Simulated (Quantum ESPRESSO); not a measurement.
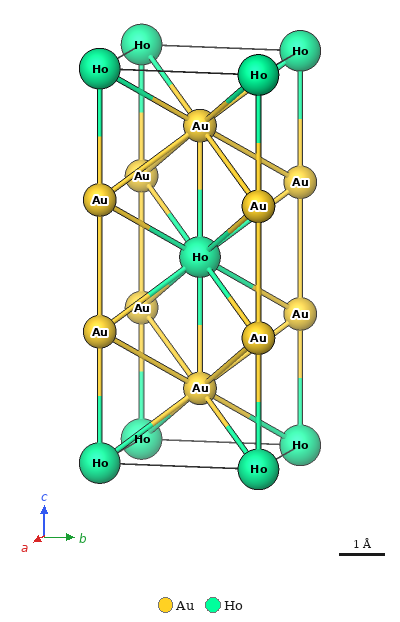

**Figure 1.** The structure as given in the input (ball-and-stick view of the cell 2 times as large as that of the calculation, set on its symmetry axes, seen slightly off an axis). An atom can appear more than once, as a periodic image. Near neighbours in the periodic cell (some may lie outside the picture): Au has 5 Au at 2.99 Å and 5 Ho at 2.98 to 3.00 Å; Ho has 10 Au at 2.98 to 3.00 Å.

## HoAu2: band-structure run (part 1 of 2)

- system: HoAu2 (I4/mmm, 3 atoms in the cell)
- method: Kohn-Sham DFT of a periodic cell, PBEsol, SSSP 1.3 efficiency PBE, spin-polarised (Quantum ESPRESSO 7.5)

The structure derives from an entry of the Crystallography Open Database.

## The program's output
```
This program is part of the open-source Quantum ESPRESSO suite
     for quantum simulation of materials; please cite
         "P. Giannozzi et al., J. Phys.:Condens. Matter 21 395502 (2009);
         "P. Giannozzi et al., J. Phys.:Condens. Matter 29 465901 (2017);
         "P. Giannozzi et al., J. Chem. Phys. 152 154105 (2020);
          URL
     in publications or presentations arising from this work. More details at

     file Ho.paw.z_21.atompaw.wentzcovitch.v1.2.upf: wavefunction(s)  6S 0P 5D 0D 4F 0F renormalized

     IMPORTANT: XC functional enforced from input :
     Exchange-correlation= PBESOL
                           (   1   4  10   8   0   0   0)
     Any further DFT definition will be discarded
     Please, verify this is what you really want

     Message from routine setup:
     using ibrav=0 with symmetry is DISCOURAGED, use correct ibrav instead

     K-points division:     npool     =       2
     Subspace diagonalization in iterative solution of the eigenvalue problem:
     a serial algorithm will be used

     G-vector sticks info
     --------------------
     sticks:   dense  smooth     PW     G-vecs:    dense   smooth      PW
     Sum        2905    1577    551                63597    25561    5097

     Using Slab Decomposition

     bravais-lattice index     =            0
     lattice parameter (alat)  =       8.0000  a.u.
     unit-cell volume          =     407.8415 (a.u.)^3
     number of atoms/cell      =            3
     number of atomic types    =            2
     number of electrons       =        59.00
     number of Kohn-Sham states=           43
     kinetic-energy cutoff     =      60.0000  Ry
     charge density cutoff     =     440.0000  Ry
     scf convergence threshold =      6.0E-10
     mixing beta               =       0.3000
     number of iterations used =            8  plain     mixing
     Exchange-correlation= PBESOL
                           (   1   4  10   8   0   0   0)

     celldm(1)=   8.000000  celldm(2)=   0.000000  celldm(3)=   0.000000
     celldm(4)=   0.000000  celldm(5)=   0.000000  celldm(6)=   0.000000

     crystal axes: (cart. coord. in units of alat)
               a(1) = (  -0.434283   0.434283   1.055884 )
               a(2) = (   0.434283  -0.434283   1.055884 )
               a(3) = (   0.434283   0.434283  -1.055884 )

     reciprocal axes: (cart. coord. in units 2 pi/alat)
               b(1) = ( -0.000000  1.151324  0.473537 )
               b(2) = (  1.151324 -0.000000  0.473537 )
               b(3) = (  1.151324  1.151324  0.000000 )

     PseudoPot. # 1 for Au read from file:
     Au_ONCV_PBE-1.0.oncvpsp.upf
     Pseudo is Norm-conserving, Zval = 19.0
     Generated using ONCVPSP code by D. R. Hamann
     Using radial grid of 1278 points,  8 beta functions with:
                l(1) =   0
                l(2) =   0
                l(3) =   1
                l(4) =   1
                l(5) =   2
                l(6) =   2
                l(7) =   3
                l(8) =   3

     PseudoPot. # 2 for Ho read from file:
     Ho.paw.z_21.atompaw.wentzcovitch.v1.2.upf
     Pseudo is Projector augmented-wave + core cor, Zval = 21.0
     Generated using ATOMPAW code
     Shape of augmentation charge: BESSEL
     Using radial grid of 1114 points,  8 beta functions with:
                l(1) =   0
                l(2) =   0
                l(3) =   1
                l(4) =   1
                l(5) =   2
                l(6) =   2
                l(7) =   3
                l(8) =   3
     Q(r) pseudized with 0 coefficients

     atomic species   valence    mass     pseudopotential
     Au               19.00   196.96660     Au( 1.00)
     Ho               21.00   164.93030     Ho( 1.00)

     Starting magnetic structure
     atomic species   magnetization
     Au              0.000
     Ho              0.191

     16 Sym. Ops., with inversion, found

   Cartesian axes

     site n.     atom                  positions (alat units)
         1        Au     tau(   1) = (  -0.0000000  -0.0000000   1.4085499  )
         2        Au     tau(   2) = (  -0.0000000  -0.0000000   0.7032191  )
         3        Ho     tau(   3) = (   0.0000000   0.0000000   0.0000000  )

     number of k points=   102  Fermi-Dirac smearing, width (Ry)=  0.0037

     Number of k-points >= 100: set verbosity='high' to print them.

     Dense  grid:    63597 G-vectors     FFT dimensions: (  72,  72,  72)

     Smooth grid:    25561 G-vectors     FFT dimensions: (  50,  50,  50)

     Generating pointlists ...
     new r_m :   0.2901 (alat units)  2.3206 (a.u.) for type    1
     new r_m :   0.2901 (alat units)  2.3206 (a.u.) for type    2

     Initial potential from superposition of free atoms

     starting charge      58.9955, renormalised to      59.0000
     Starting wfcs are   52 randomized atomic wfcs
     Checking if some PAW data can be deallocated...

     Self-consistent Calculation

     iteration #  1     ecut=    60.00 Ry     beta= 0.30
     Davidson diagonalization with overlap
     ethr =  1.00E-02,  avg # of iterations =  6.5

     total energy              =   -1368.44801694 Ry
     estimated scf accuracy    <       3.18852285 Ry

     total magnetization       =     1.77 Bohr mag/cell
     absolute magnetization    =     1.77 Bohr mag/cell

     iteration #  2     ecut=    60.00 Ry     beta= 0.30
     Davidson diagonalization with overlap
     ethr =  5.40E-03,  avg # of iterations =  2.1

     total energy              =   -1367.14770028 Ry
     estimated scf accuracy    <      68.16332143 Ry

     total magnetization       =     0.37 Bohr mag/cell
     absolute magnetization    =     0.42 Bohr mag/cell

     iteration #  3     ecut=    60.00 Ry     beta= 0.30
     Davidson diagonalization with overlap
     ethr =  5.40E-03,  avg # of iterations =  2.7

     total energy              =   -1370.50891178 Ry
     estimated scf accuracy    <       0.42607675 Ry

     total magnetization       =     4.20 Bohr mag/cell
     absolute magnetization    =     4.26 Bohr mag/cell

     iteration #  4     ecut=    60.00 Ry     beta= 0.30
     Davidson diagonalization with overlap
     ethr =  7.22E-04,  avg # of iterations =  1.4

     total energy              =   -1370.52411798 Ry
     estimated scf accuracy    <       0.14687876 Ry

     total magnetization       =     3.93 Bohr mag/cell
     absolute magnetization    =     4.00 Bohr mag/cell

     iteration #  5     ecut=    60.00 Ry     beta= 0.30
     Davidson diagonalization with overlap
     ethr =  2.49E-04,  avg # of iterations =  1.1

     total energy              =   -1370.55150149 Ry
     estimated scf accuracy    <       0.12911104 Ry

     total magnetization       =     3.93 Bohr mag/cell
     absolute magnetization    =     4.00 Bohr mag/cell

     iteration #  6     ecut=    60.00 Ry     beta= 0.30
     Davidson diagonalization with overlap
     ethr =  2.19E-04,  avg # of iterations =  1.4

     total energy              =   -1370.56268930 Ry
     estimated scf accuracy    <       0.08041989 Ry

     total magnetization       =     3.96 Bohr mag/cell
     absolute magnetization    =     4.03 Bohr mag/cell

     iteration #  7     ecut=    60.00 Ry     beta= 0.30
     Davidson diagonalization with overlap
     ethr =  1.36E-04,  avg # of iterations =  1.1

     total energy              =   -1370.56314173 Ry
     estimated scf accuracy    <       0.04704456 Ry

     total magnetization       =     3.90 Bohr mag/cell
     absolute magnetization    =     3.95 Bohr mag/cell

     iteration #  8     ecut=    60.00 Ry     beta= 0.30
     Davidson diagonalization with overlap
     ethr =  7.97E-05,  avg # of iterations =  1.3

     total energy              =   -1370.56990537 Ry
     estimated scf accuracy    <       0.00923585 Ry

     total magnetization       =     3.78 Bohr mag/cell
     absolute magnetization    =     3.82 Bohr mag/cell

     iteration #  9     ecut=    60.00 Ry     beta= 0.30
     Davidson diagonalization with overlap
     ethr =  1.57E-05,  avg # of iterations =  2.1

     total energy              =   -1370.57914866 Ry
     estimated scf accuracy    <       0.00755618 Ry

     total magnetization       =     3.77 Bohr mag/cell
     absolute magnetization    =     3.82 Bohr mag/cell

     iteration # 10     ecut=    60.00 Ry     beta= 0.30
     Davidson diagonalization with overlap
     ethr =  1.28E-05,  avg # of iterations =  2.1

     total energy              =   -1370.58352822 Ry
     estimated scf accuracy    <       0.00793116 Ry

     total magnetization       =     3.81 Bohr mag/cell
     absolute magnetization    =     3.84 Bohr mag/cell

     iteration # 11     ecut=    60.00 Ry     beta= 0.30
     Davidson diagonalization with overlap
     ethr =  1.28E-05,  avg # of iterations =  1.1

     total energy              =   -1370.58453635 Ry
     estimated scf accuracy    <       0.00142283 Ry

     total magnetization       =     3.77 Bohr mag/cell
     absolute magnetization    =     3.80 Bohr mag/cell

     iteration # 12     ecut=    60.00 Ry     beta= 0.30
     Davidson diagonalization with overlap
     ethr =  2.41E-06,  avg # of iterations =  2.7

     total energy              =   -1370.58458729 Ry
     estimated scf accuracy    <       0.00013616 Ry

     total magnetization       =     3.73 Bohr mag/cell
     absolute magnetization    =     3.76 Bohr mag/cell

     iteration # 13     ecut=    60.00 Ry     beta= 0.30
     Davidson diagonalization with overlap
     ethr =  2.31E-07,  avg # of iterations =  1.6

     total energy              =   -1370.58462807 Ry
     estimated scf accuracy    <       0.00044232 Ry

     total magnetization       =     3.74 Bohr mag/cell
     absolute magnetization    =     3.77 Bohr mag/cell

     iteration # 14     ecut=    60.00 Ry     beta= 0.30
     Davidson diagonalization with overlap
     ethr =  2.31E-07,  avg # of iterations =  1.0

     total energy              =   -1370.58472425 Ry
     estimated scf accuracy    <       0.00008132 Ry

     total magnetization       =     3.73 Bohr mag/cell
     absolute magnetization    =     3.76 Bohr mag/cell

     iteration # 15     ecut=    60.00 Ry     beta= 0.30
     Davidson diagonalization with overlap
     ethr =  1.38E-07,  avg # of iterations =  1.1

     total energy              =   -1370.58475108 Ry
     estimated scf accuracy    <       0.00000429 Ry

     total magnetization       =     3.71 Bohr mag/cell
     absolute magnetization    =     3.75 Bohr mag/cell

     iteration # 16     ecut=    60.00 Ry     beta= 0.30
     Davidson diagonalization with overlap
     ethr =  7.26E-09,  avg # of iterations =  2.0

     total energy              =   -1370.58477052 Ry
     estimated scf accuracy    <       0.00000527 Ry

     total magnetization       =     3.71 Bohr mag/cell
     absolute magnetization    =     3.75 Bohr mag/cell

     iteration # 17     ecut=    60.00 Ry     beta= 0.30
     Davidson diagonalization with overlap
     ethr =  7.26E-09,  avg # of iterations =  2.9

     total energy              =   -1370.58480508 Ry
     estimated scf accuracy    <       0.00000107 Ry

     total magnetization       =     3.71 Bohr mag/cell
     absolute magnetization    =     3.74 Bohr mag/cell

     iteration # 18     ecut=    60.00 Ry     beta= 0.30
     Davidson diagonalization with overlap
     ethr =  1.81E-09,  avg # of iterations =  3.4

     total energy              =   -1370.58483035 Ry
     estimated scf accuracy    <       0.00000041 Ry

     total magnetization       =     3.70 Bohr mag/cell
     absolute magnetization    =     3.74 Bohr mag/cell

     iteration # 19     ecut=    60.00 Ry     beta= 0.30
     Davidson diagonalization with overlap
     ethr =  6.97E-10,  avg # of iterations =  2.0
```

The PBEsol band structure behind this (3 atoms in its input) needed 20 min on 2 MPI ranks of Arm Neoverse V2. The host was shared with other jobs.
